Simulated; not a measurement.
# How the magnetic order of MnO melts

MnO, hexagonal, space group P6₃mc (No. 186), a = 3.372 Å and c = 5.386 Å. Classical Heisenberg spins (512 of them), simulated by Monte Carlo with exchange couplings computed with PBEsol with a Hubbard term (U − J = 4.0 eV on Mn, a chosen value on which the result depends).

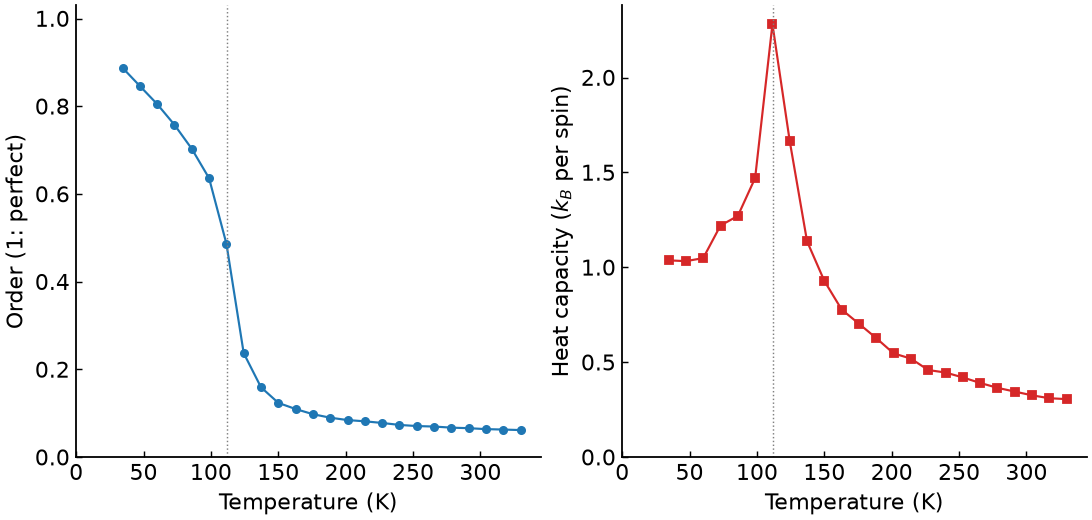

The heat capacity peaks near 112 K, where the antiferromagnetic order breaks down; the grid of temperatures makes this uncertain by some 13 K. Mean-field theory with the same couplings puts the transition at 288 K, about 160 % higher, because it leaves out the fluctuations of neighbouring spins. Couplings and temperature belong to the order that was computed; the real material may order differently. Above the peak a little order remains because the simulated piece of crystal is finite, and the scatter of the points is statistical. Towards low temperature the heat capacity tends to one k_B per spin, not to zero: the spins are classical vectors.

The run (SCF, exchange couplings and bands, from a saved state, PBEsol+U, spin-polarised, MnO, 8 atoms, k-mesh 10×5×6, cutoff 420 eV) took 44 min on 2 threads of Arm Neoverse V1, shared host. The earlier runs whose files it reads are not counted.
